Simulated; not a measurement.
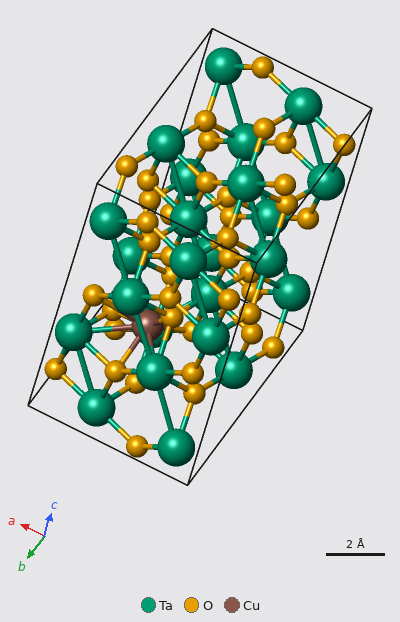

Figure 1. The starting structure (ball-and-stick view of the cell of the calculation, seen at an oblique angle). An atom can appear more than once, as a periodic image.

Geometry relaxation, with input and output: Ta$_{16}$CuO$_{32}$ (part 1 of 4)

Ta$_{16}$CuO$_{32}$ (defect cell, 49 atoms in the cell), computed with DFT PBE, scalar-relativistic, plane waves, PAW, spin-polarised.

The structure derives from a Materials Project entry.

**Output**
```
settings of this run that can trade accuracy for cost: output.eigenvalues: false. Do not mix this run's numbers with those of runs without the same settings; the input reference describes each key
Engine: dft, x86_64-unknown-linux-gnu
Pseudopotentials: kind: paw
Pseudopotential: Ta, paw, valence charge 13, recommended cutoff 420 eV (normal), Ta.paw
Pseudopotential: O, paw, valence charge 6, recommended cutoff 420 eV (normal), O.paw
Pseudopotential: Cu, paw, valence charge 19, recommended cutoff 420 eV (normal), Cu.paw
Functional definition: PBE
  parameter kappa = 0.804
  parameter beta = 0.06672455060314922
  exchange = pbe_x(kappa = kappa, mu = beta*pi^2/3)
  correlation = pbe_c(beta = beta)
Crystal: 49 atoms, lattice volume = 576.866 Å³
Basis set: ecut = 420 eV, 11269 PW (Γ), exchange–correlation on 108×108×150 points (8 copies of the dense FFT grid, shifted against one another)
Bands: 260, of which v1, the nominal top of the filled ones, is band 210 counted from 1 (209 counted from 0)
Symmetry: 1 space group operations
Space group: P1 (ITA 1), of the structure as read, at distance tolerance 8.3e-5 Å
Magnetic group: BNS 1.1 (UNI 1), of the structure as read, at distance tolerance 8.3e-5 Å
k-points: 8
Non-local potential: Ta, projectors of the file, l = 0: 3, l = 1: 2, l = 2: 2, l = 3: 1
Non-local potential: O, projectors of the file, l = 0: 2, l = 1: 2, l = 2: 1
Non-local potential: Cu, projectors of the file, l = 0: 3, l = 1: 2, l = 2: 3, l = 3: 1
PAW form: soft (Blöchl's): semilocal exchange-correlation on the pseudo side does not see the compensation charge
PAW one-centre angular grid: Ta, 590 points (default); XC on 64 Gauss nodes
PAW one-centre angular grid: O, 110 points (default); XC on 64 Gauss nodes
PAW one-centre angular grid: Cu, 590 points (default); XC on 64 Gauss nodes
Initial density: superposition of atomic densities (chi_scale 0.1, normalization cell, long waves kept (reshape's long-wave potential 0.31 eV rms))
Starting moments: Σ|m| = 2.5 μB on 5 of 49 sites
Initial wavefunctions: pseudopotential atomic-orbital guess
Functional: x = pbe(κ = 0.804, μ = 0.2195149727645171), c = pbe(β = 0.06672455060314922)
SCF iter   1: F=—  HF=-183734.057439 eV  |F-HF|=—  |Δ(HF+E_count)|=         —  Δρ=3.44e-2 (↑3.44e-2 ↓3.15e-2)  dr2=3.66e1  dr2_m=5.74e-1  M=0.355 μB ∫|m|=0.631 μB  β_m=0.30  ethr=3.10e-3  ⟨swp⟩=5.9  Hψ=14084  notcnv=0  defer=308
Mixer restart at iter 1: flushing history
preconditioner: auto → Kerker (q_TF=auto, 2.587 Å⁻¹)  [metal: Δε(μ)=0.012 eV  Ē_g=11.054 eV  σ=0.050 eV  W_gap=0.13  n_scr=168 (ndim 8)  ℏωp=26.0 eV  f_vac=0.000  D(μ)=13.84/eV (n_scr^D=90)]
spin=Collinear: Kerker preconditioning applied to the charge; magnetization (m = ρ↑ − ρ↓) channel mixes plain (no charge-response kernel on spin).
SCF iter   2: F=—  HF=-183733.969073 eV  |F-HF|=—  |Δ(HF+E_count)|=   8.84e-2  Δρ=2.30e-2 (↑2.24e-2 ↓2.30e-2)  dr2=1.45e1  dr2_m=3.50e-1  M=0.120 μB ∫|m|=0.435 μB  β_m=0.52  ethr=3.10e-3  ⟨swp⟩=2.0  Hψ=5424  notcnv=0  defer=602
SCF iter   3: F=—  HF=-183739.219015 eV  |F-HF|=—  |Δ(HF+E_count)|=    5.25e0  Δρ=1.43e-2 (↑1.33e-2 ↓1.43e-2)  dr2=6.46e0  dr2_m=4.82e-2  M=0.005 μB ∫|m|=0.172 μB  β_m=0.52  ethr=3.10e-3  ⟨swp⟩=2.0  Hψ=7653  notcnv=0  defer=662
SCF iter   4: F=—  HF=-183739.384114 eV  |F-HF|=—  |Δ(HF+E_count)|=   1.65e-1  Δρ=9.24e-3 (↑8.97e-3 ↓9.24e-3)  dr2=1.97e0  dr2_m=2.33e-3  M=-0.020 μB ∫|m|=0.077 μB  β_m=0.50  ethr=1.54e-3  ⟨swp⟩=2.0  Hψ=8272  notcnv=0  defer=672
SCF iter   5: F=—  HF=-183738.884165 eV  |F-HF|=—  |Δ(HF+E_count)|=   5.00e-1  Δρ=4.25e-3 (↑4.25e-3 ↓3.98e-3)  dr2=7.37e-1  dr2_m=2.41e-3  M=-0.025 μB ∫|m|=0.042 μB  β_m=0.62  ethr=4.69e-4  ⟨swp⟩=2.0  Hψ=8272  notcnv=0  defer=672
SCF iter   6: F=—  HF=-183739.040338 eV  |F-HF|=—  |Δ(HF+E_count)|=   1.56e-1  Δρ=1.78e-3 (↑1.78e-3 ↓1.67e-3)  dr2=2.36e-1  dr2_m=4.66e-4  M=-0.014 μB ∫|m|=0.028 μB  β_m=0.71  ethr=1.76e-4  ⟨swp⟩=2.0  Hψ=5647  notcnv=0  defer=672
SCF iter   7: F=—  HF=-183739.069302 eV  |F-HF|=—  |Δ(HF+E_count)|=         —  Δρ=7.75e-4 (↑7.75e-4 ↓7.69e-4)  dr2=3.47e-2  dr2_m=6.47e-5  M=-0.005 μB ∫|m|=0.019 μB  β_m=0.71  ethr=5.64e-5  ⟨swp⟩=2.6  Hψ=7013  notcnv=0  defer=662
SCF iter   8: F=—  HF=-183739.073879 eV  |F-HF|=—  |Δ(HF+E_count)|=   4.58e-3  Δρ=4.60e-4 (↑4.60e-4 ↓4.51e-4)  dr2=1.02e-2  dr2_m=1.63e-5  M=-0.002 μB ∫|m|=0.013 μB  β_m=0.85  ethr=8.29e-6  ⟨swp⟩=1.5  Hψ=4886  notcnv=0  defer=662
SCF iter   9: F=—  HF=-183739.076030 eV  |F-HF|=—  |Δ(HF+E_count)|=   2.15e-3  Δρ=3.67e-4 (↑3.67e-4 ↓3.61e-4)  dr2=4.32e-3  dr2_m=9.53e-7  M=-0.001 μB ∫|m|=0.007 μB  β_m=0.74  ethr=2.44e-6  ⟨swp⟩=2.0  Hψ=6062  notcnv=0  defer=662
SCF iter  10: F=—  HF=-183739.075808 eV  |F-HF|=—  |Δ(HF+E_count)|=   2.22e-4  Δρ=1.01e-4 (↑1.01e-4 ↓1.01e-4)  dr2=4.92e-4  dr2_m=3.82e-7  M=0.000 μB ∫|m|=0.004 μB  β_m=0.87  ethr=1.03e-6  ⟨swp⟩=2.0  Hψ=6048  notcnv=0  defer=662
SCF iter  11: F=—  HF=-183739.075919 eV  |F-HF|=—  |Δ(HF+E_count)|=   1.12e-4  Δρ=9.25e-5 (↑9.25e-5 ↓9.06e-5)  dr2=2.60e-4  dr2_m=3.02e-8  M=0.000 μB ∫|m|=0.002 μB  β_m=0.84  ethr=1.17e-7  ⟨swp⟩=2.0  Hψ=6372  notcnv=0  defer=662
SCF iter  12: F=-183739.075888 eV  HF=-183739.075905 eV  |F-HF|=1.72e-5  |Δ(HF+E_count)|=   1.42e-5  Δρ=3.48e-5 (↑3.48e-5 ↓3.46e-5)  dr2=3.79e-5  dr2_m=6.20e-9  M=0.000 μB ∫|m|=0.001 μB  ethr=1.49e-8  ⟨swp⟩=2.0  Hψ=13423  notcnv=0
WARN: the starting moments were not kept: the SCF closed with an absolute magnetisation of 6.4e-4 μB, where they sum to 2.5 μB in size (5 sites). That is at most 0.1 of that sum. Measured as dr2_m measures the in/out step, that magnetisation stands 8.3e-9 eV from none, at or under the dr2_threshold of 6.3e-5 eV: it is no larger than a step whose dr2_m would equal this threshold. The system may hold no moment; this SCF shows only that its start led to no more than that. To try another start: raise the starting moments (crystal.atoms[].spin, magnetization.per_species, magnetization.initial_magnetization, or on a non-collinear deck that types none of these the spinor_matrix: blocks that start its atoms; where the total moment is fixed, keep their sum and leave initial_magnetization as it is; typed ones take the place of any that the run laid by itself, positive ones on a crystal's lanthanoids without a Hubbard term where scf.initial_density.shell_occupations: [] is typed) or, if the notice of its spin-set hold's release reads "site moments contracting" or "site moments show no strong build", lengthen the hold (scf.mixing.spin_hold: { on: { confirm: 4 } }). Each may lead to a state that holds a moment. A second SCF, from the converged charge density, with the starting moments and any scf.initial_density.shell_occupations laid on it anew, would have followed, and was not run: the deck does not ask for one (magnetization.retry_lost_moments is false, the default). To let it run, set magnetization.retry_lost_moments: true and run the deck again, where that key's refused combinations let it; where memory then withholds it, that run's warning says so.
SCF 1 converged in 12 iterations: F = -183739.075888 eV  dr2 = 3.79e-5
  greatest PAW one-centre occupation: 1.000 electrons in one spin orbital (limit 2), on the Cu atom at site 48 (counted from 0), in its partial waves of l = 0
relax step   1: F+E_penalty+E_count = -183739.07588788 eV  Δ(F+E_penalty+E_count) = +0.000e0 eV  max|allowed force component| = 3.879e0 eV/Å  Δτ_max = 0.0000 Å  (12 SCF iters, dr2 threshold 6.25e-5 eV, accepted)
Initial density: handed on by an earlier stage of this run
Starting moments: Σ|m| = 2.5 μB on 5 of 49 sites; this step starts from the density that it was given
Initial wavefunctions: those handed on with the density
iter 1 solved again at ethr=1.29e-4 eV; its pass at ethr=3.10e-3 eV (dr2=5.42e-1 eV) is discarded
SCF iter   1: F=—  HF=-183739.956283 eV  |F-HF|=—  |Δ(HF+E_count)|=         —  Δρ=4.83e-3 (↑4.83e-3 ↓4.75e-3)  dr2=5.31e-1  dr2_m=1.25e-2  M=0.000 μB ∫|m|=0.031 μB  β_m=0.30  ethr=1.29e-4  ⟨swp⟩=1.4  Hψ=12138  notcnv=0  defer=664
preconditioner: auto → Kerker (q_TF=auto, 2.587 Å⁻¹)  [metal: Δε(μ)=0.048 eV  Ē_g=11.256 eV  σ=0.050 eV  W_gap=0.46  n_scr=168 (ndim 8)  ℏωp=26.0 eV  f_vac=0.044  D(μ)=13.41/eV (n_scr^D=86)]
spin=Collinear: Kerker preconditioning applied to the charge; magnetization (m = ρ↑ − ρ↓) channel mixes plain (no charge-response kernel on spin).
SCF iter   2: F=—  HF=-183739.947930 eV  |F-HF|=—  |Δ(HF+E_count)|=   8.35e-3  Δρ=3.23e-3 (↑3.23e-3 ↓3.18e-3)  dr2=1.86e-1  dr2_m=6.57e-3  M=0.000 μB ∫|m|=0.023 μB  β_m=0.52  ethr=1.27e-4  ⟨swp⟩=1.1  Hψ=4174  notcnv=0  defer=664
SCF iter   3: F=—  HF=-183739.955944 eV  |F-HF|=—  |Δ(HF+E_count)|=   8.01e-3  Δρ=1.76e-3 (↑1.75e-3 ↓1.76e-3)  dr2=4.66e-2  dr2_m=5.52e-4  M=-0.000 μB ∫|m|=0.008 μB  β_m=0.46  ethr=4.43e-5  ⟨swp⟩=2.0  Hψ=7644  notcnv=0  defer=664
SCF iter   4: F=—  HF=-183739.949899 eV  |F-HF|=—  |Δ(HF+E_count)|=   6.04e-3  Δρ=8.70e-4 (↑8.70e-4 ↓8.66e-4)  dr2=1.47e-2  dr2_m=1.16e-4  M=-0.000 μB ∫|m|=0.004 μB  β_m=0.44  ethr=1.11e-5  ⟨swp⟩=2.0  Hψ=8254  notcnv=0  defer=664
SCF iter   5: F=—  HF=-183739.948406 eV  |F-HF|=—  |Δ(HF+E_count)|=   1.49e-3  Δρ=2.72e-4 (↑2.72e-4 ↓2.69e-4)  dr2=2.27e-3  dr2_m=3.45e-6  M=-0.000 μB ∫|m|=0.001 μB  β_m=0.66  ethr=3.51e-6  ⟨swp⟩=2.0  Hψ=7450  notcnv=0  defer=664
SCF iter   6: F=—  HF=-183739.948342 eV  |F-HF|=—  |Δ(HF+E_count)|=   6.34e-5  Δρ=1.07e-4 (↑1.07e-4 ↓1.06e-4)  dr2=4.02e-4  dr2_m=1.55e-6  M=-0.000 μB ∫|m|=0.000 μB  β_m=0.69  ethr=5.41e-7  ⟨swp⟩=2.0  Hψ=5853  notcnv=0  defer=664
SCF iter   7: F=—  HF=-183739.948363 eV  |F-HF|=—  |Δ(HF+E_count)|=   2.06e-5  Δρ=6.41e-5 (↑6.41e-5 ↓6.37e-5)  dr2=1.33e-4  dr2_m=1.53e-7  M=-0.000 μB ∫|m|=0.000 μB  β_m=0.85  ethr=9.59e-8  ⟨swp⟩=2.0  Hψ=5923  notcnv=0  defer=664
SCF iter   8: F=-183739.948327 eV  HF=-183739.948370 eV  |F-HF|=4.25e-5  |Δ(HF+E_count)|=   7.05e-6  Δρ=4.20e-5 (↑4.19e-5 ↓4.20e-5)  dr2=4.48e-5  dr2_m=5.05e-9  M=-0.000 μB ∫|m|=0.000 μB  ethr=2.39e-8  ⟨swp⟩=2.0  Hψ=13000  notcnv=0
the starting moments were not kept: the SCF closed with an absolute magnetisation of 4.1e-5 μB, where they sum to 2.5 μB in size (5 sites). That is at most 0.1 of that sum. Measured as dr2_m measures the in/out step, that magnetisation stands 9.8e-11 eV from none, at or under the dr2_threshold of 1.0e-4 eV: it is no larger than a step whose dr2_m would equal this threshold.
SCF 2 converged in 8 iterations: F = -183739.948327 eV  dr2 = 4.48e-5
relax step   2: F+E_penalty+E_count = -183739.94832735 eV  Δ(F+E_penalty+E_count) = -8.724e-1 eV  max|allowed force component| = 9.847e-1 eV/Å  Δτ_max = 0.1137 Å  (8 SCF iters, dr2 threshold 1.00e-4 eV, accepted)
SCF iter   1: F=—  HF=-183740.088175 eV  |F-HF|=—  |Δ(HF+E_count)|=         —  Δρ=7.24e-3 (↑7.24e-3 ↓5.95e-3)  dr2=6.99e-1  dr2_m=1.26e-1  M=-0.002 μB ∫|m|=0.061 μB  β_m=0.30  ethr=1.17e-3  ⟨swp⟩=4.0  Hψ=8412  notcnv=0  defer=678
preconditioner: auto → Kerker (q_TF=auto, 2.587 Å⁻¹)  [metal: Δε(μ)=0.028 eV  Ē_g=11.226 eV  σ=0.050 eV  W_gap=0.29  n_scr=168 (ndim 8)  ℏωp=26.0 eV  f_vac=0.043  D(μ)=13.00/eV (n_scr^D=86)]
spin=Collinear: Kerker preconditioning applied to the charge; magnetization (m = ρ↑ − ρ↓) channel mixes plain (no charge-response kernel on spin).
SCF iter   2: F=—  HF=-183740.079141 eV  |F-HF|=—  |Δ(HF+E_count)|=   9.03e-3  Δρ=5.08e-3 (↑5.08e-3 ↓3.87e-3)  dr2=2.52e-1  dr2_m=6.31e-2  M=-0.002 μB ∫|m|=0.046 μB  β_m=0.53  ethr=1.67e-4  ⟨swp⟩=2.6  Hψ=5141  notcnv=0  defer=664
SCF iter   3: F=—  HF=-183740.102320 eV  |F-HF|=—  |Δ(HF+E_count)|=   2.32e-2  Δρ=2.55e-3 (↑2.36e-3 ↓2.55e-3)  dr2=1.07e-1  dr2_m=3.51e-3  M=-0.001 μB ∫|m|=0.015 μB  β_m=0.44  ethr=6.00e-5  ⟨swp⟩=2.0  Hψ=7656  notcnv=0  defer=664
SCF iter   4: F=—  HF=-183740.085650 eV  |F-HF|=—  |Δ(HF+E_count)|=   1.67e-2  Δρ=8.31e-4 (↑8.31e-4 ↓7.30e-4)  dr2=1.51e-2  dr2_m=4.66e-4  M=-0.001 μB ∫|m|=0.008 μB  β_m=0.51  ethr=2.54e-5  ⟨swp⟩=2.0  Hψ=8274  notcnv=0  defer=664
SCF iter   5: F=—  HF=-183740.083251 eV  |F-HF|=—  |Δ(HF+E_count)|=   2.40e-3  Δρ=2.77e-4 (↑2.77e-4 ↓2.75e-4)  dr2=4.56e-3  dr2_m=5.89e-5  M=-0.001 μB ∫|m|=0.002 μB  β_m=0.76  ethr=3.60e-6  ⟨swp⟩=2.0  Hψ=7486  notcnv=0  defer=664
SCF iter   6: F=—  HF=-183740.082686 eV  |F-HF|=—  |Δ(HF+E_count)|=   5.65e-4  Δρ=1.76e-4 (↑1.72e-4 ↓1.76e-4)  dr2=1.33e-3  dr2_m=9.99e-6  M=-0.000 μB ∫|m|=0.001 μB  β_m=0.76  ethr=1.09e-6  ⟨swp⟩=2.1  Hψ=5857  notcnv=0  defer=664
SCF iter   7: F=—  HF=-183740.082492 eV  |F-HF|=—  |Δ(HF+E_count)|=   1.94e-4  Δρ=7.09e-5 (↑6.86e-5 ↓7.09e-5)  dr2=2.41e-4  dr2_m=1.03e-6  M=-0.000 μB ∫|m|=0.001 μB  β_m=0.88  ethr=3.18e-7  ⟨swp⟩=2.0  Hψ=5885  notcnv=0  defer=664
SCF iter   8: F=—  HF=-183740.082506 eV  |F-HF|=—  |Δ(HF+E_count)|=   1.43e-5  Δρ=7.45e-5 (↑7.45e-5 ↓7.43e-5)  dr2=1.54e-4  dr2_m=2.31e-8  M=-0.000 μB ∫|m|=0.000 μB  β_m=0.90  ethr=5.76e-8  ⟨swp⟩=2.1  Hψ=6826  notcnv=0  defer=664
SCF iter   9: F=-183740.082475 eV  HF=-183740.082490 eV  |F-HF|=1.52e-5  |Δ(HF+E_count)|=   1.62e-5  Δρ=2.34e-5 (↑2.32e-5 ↓2.34e-5)  dr2=1.95e-5  dr2_m=1.68e-8  M=-0.000 μB ∫|m|=0.000 μB  ethr=1.45e-8  ⟨swp⟩=2.0  Hψ=13153  notcnv=0
the starting moments were not kept: the SCF closed with an absolute magnetisation of 7.3e-5 μB, where they sum to 2.5 μB in size (5 sites). That is at most 0.1 of that sum. Measured as dr2_m measures the in/out step, that magnetisation stands 4.3e-10 eV from none, at or under the dr2_threshold of 6.1e-5 eV: it is no larger than a step whose dr2_m would equal this threshold.
SCF 3 converged in 9 iterations: F = -183740.082475 eV  dr2 = 1.95e-5
relax step   3: F+E_penalty+E_count = -183740.08247471 eV  Δ(F+E_penalty+E_count) = -1.341e-1 eV  max|allowed force component| = 3.250e-1 eV/Å  Δτ_max = 0.1496 Å  (9 SCF iters, dr2 threshold 6.06e-5 eV, accepted)
SCF iter   1: F=—  HF=-183740.168035 eV  |F-HF|=—  |Δ(HF+E_count)|=         —  Δρ=3.05e-3 (↑3.05e-3 ↓2.89e-3)  dr2=7.20e-1  dr2_m=7.59e-3  M=0.001 μB ∫|m|=0.026 μB  β_m=0.30  ethr=4.42e-4  ⟨swp⟩=3.8  Hψ=7382  notcnv=0  defer=664
preconditioner: auto → Kerker (q_TF=auto, 2.587 Å⁻¹)  [metal: Δε(μ)=0.026 eV  Ē_g=11.232 eV  σ=0.050 eV  W_gap=0.28  n_scr=168 (ndim 8)  ℏωp=26.0 eV  f_vac=0.044  D(μ)=12.98/eV (n_scr^D=86)]
spin=Collinear: Kerker preconditioning applied to the charge; magnetization (m = ρ↑ − ρ↓) channel mixes plain (no charge-response kernel on spin).
SCF iter   2: F=—  HF=-183740.137642 eV  |F-HF|=—  |Δ(HF+E_count)|=   3.04e-2  Δρ=1.79e-3 (↑1.79e-3 ↓1.67e-3)  dr2=2.03e-1  dr2_m=4.06e-3  M=0.001 μB ∫|m|=0.019 μB  β_m=0.44  ethr=1.72e-4  ⟨swp⟩=1.5  Hψ=4802  notcnv=0  defer=664
SCF iter   3: F=—  HF=-183740.128417 eV  |F-HF|=—  |Δ(HF+E_count)|=   9.22e-3  Δρ=1.03e-3 (↑1.03e-3 ↓9.98e-4)  dr2=2.88e-2  dr2_m=6.32e-4  M=0.001 μB ∫|m|=0.009 μB  β_m=0.41  ethr=4.84e-5  ⟨swp⟩=2.0  Hψ=4429  notcnv=0  defer=664
SCF iter   4: F=—  HF=-183740.126200 eV  |F-HF|=—  |Δ(HF+E_count)|=   2.22e-3  Δρ=5.55e-4 (↑5.55e-4 ↓5.47e-4)  dr2=7.70e-3  dr2_m=1.89e-4  M=0.000 μB ∫|m|=0.005 μB  β_m=0.44  ethr=6.87e-6  ⟨swp⟩=2.0  Hψ=7478  notcnv=0  defer=664
SCF iter   5: F=—  HF=-183740.124925 eV  |F-HF|=—  |Δ(HF+E_count)|=   1.27e-3  Δρ=1.52e-4 (↑1.52e-4 ↓1.47e-4)  dr2=2.29e-3  dr2_m=6.73e-6  M=0.000 μB ∫|m|=0.001 μB  β_m=0.57  ethr=1.84e-6  ⟨swp⟩=2.0  Hψ=8138  notcnv=0  defer=664
SCF iter   6: F=—  HF=-183740.124771 eV  |F-HF|=—  |Δ(HF+E_count)|=   1.55e-4  Δρ=1.28e-4 (↑1.28e-4 ↓1.25e-4)  dr2=6.96e-4  dr2_m=1.06e-5  M=0.000 μB ∫|m|=0.001 μB  β_m=0.76  ethr=5.46e-7  ⟨swp⟩=2.0  Hψ=4188  notcnv=0  defer=665
SCF iter   7: F=—  HF=-183740.124704 eV  |F-HF|=—  |Δ(HF+E_count)|=   6.68e-5  Δρ=5.14e-5 (↑5.11e-5 ↓5.14e-5)  dr2=1.43e-4  dr2_m=2.53e-7  M=0.000 μB ∫|m|=0.000 μB  β_m=0.84  ethr=1.66e-7  ⟨swp⟩=2.9  Hψ=7391  notcnv=0  defer=664
SCF iter   8: F=—  HF=-183740.124706 eV  |F-HF|=—  |Δ(HF+E_count)|=   1.85e-6  Δρ=5.08e-5 (↑5.08e-5 ↓5.08e-5)  dr2=9.62e-5  dr2_m=6.21e-9  M=0.000 μB ∫|m|=0.000 μB  β_m=0.82  ethr=3.42e-8  ⟨swp⟩=2.0  Hψ=5791  notcnv=0  defer=664
SCF iter   9: F=—  HF=-183740.124698 eV  |F-HF|=—  |Δ(HF+E_count)|=   7.86e-6  Δρ=1.41e-5 (↑1.39e-5 ↓1.41e-5)  dr2=7.78e-6  dr2_m=1.31e-8  M=0.000 μB ∫|m|=0.000 μB  β_m=0.77  ethr=2.30e-8  ⟨swp⟩=2.0  Hψ=5713  notcnv=0  defer=664
SCF iter  10: F=-183740.124697 eV  HF=-183740.124699 eV  |F-HF|=1.27e-6  |Δ(HF+E_count)|=   4.97e-7  Δρ=1.17e-5 (↑1.17e-5 ↓1.16e-5)  dr2=3.11e-6  dr2_m=5.79e-9  M=-0.000 μB ∫|m|=0.000 μB  ethr=1.62e-9  ⟨swp⟩=1.7  Hψ=11804  notcnv=0
the starting moments were not kept: the SCF closed with an absolute magnetisation of 3.5e-5 μB, where they sum to 2.5 μB in size (5 sites). That is at most 0.1 of that sum. Measured as dr2_m measures the in/out step, that magnetisation stands 1.7e-10 eV from none, at or under the dr2_threshold of 6.8e-6 eV: it is no larger than a step whose dr2_m would equal this threshold.
SCF 4 converged in 10 iterations: F = -183740.124697 eV  dr2 = 3.11e-6
relax step   4: F+E_penalty+E_count = -183740.12469725 eV  Δ(F+E_penalty+E_count) = -4.222e-2 eV  max|allowed force component| = 6.267e-2 eV/Å  Δτ_max = 0.0651 Å  (10 SCF iters, dr2 threshold 6.81e-6 eV, accepted)
```

Time and hardware: the run behind this (49 atoms in its input) took 2.4 min on 4 threads of Intel Xeon 6975P-C (Granite Rapids), with a peak memory of 4 GiB. Command: `dft run input.yaml --threads 4 --pin off --max-ram 10240MiB --backend cpu --events-out ev --progress --plain --runs-dir out`. The host was shared, and the program was a development build.
